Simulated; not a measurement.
# How the atoms of Mg₂Ge vibrate

Mg₂Ge in the cubic space group Fm3̄m; a = 6.364 Å. Drawn are two of the zone-centre modes. The arrows give direction and relative size of each atom's displacement. Modes computed with PBEsol by linear response, at the computed lattice constants.

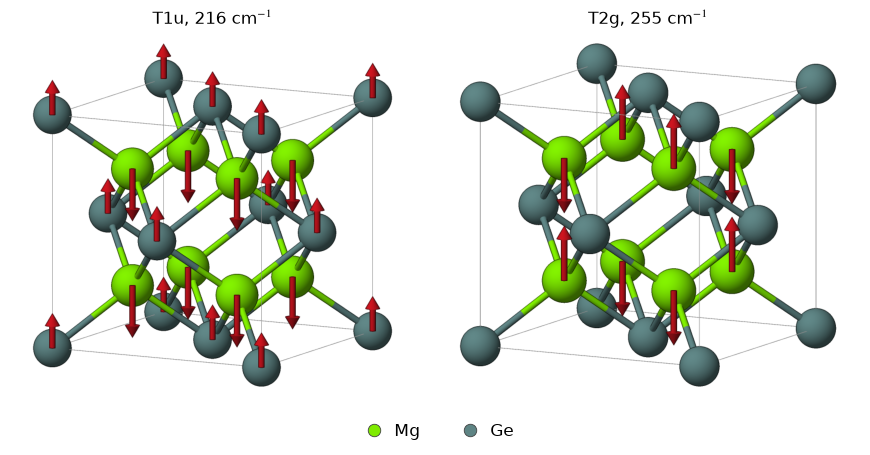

- The T1u mode at 216 cm⁻¹ is threefold, so the motion can also point elsewhere; in it Mg has 60 % of the kinetic energy.
- The T2g mode at 255 cm⁻¹ is threefold, so the motion can also point elsewhere; in it only Mg atoms move.

The run (DFPT phonons, PBEsol, Mg2Ge, 3 atoms, k-mesh 12×12×12, cutoff 420 eV) took 16 s on 4 threads of Arm Neoverse V1, shared host.
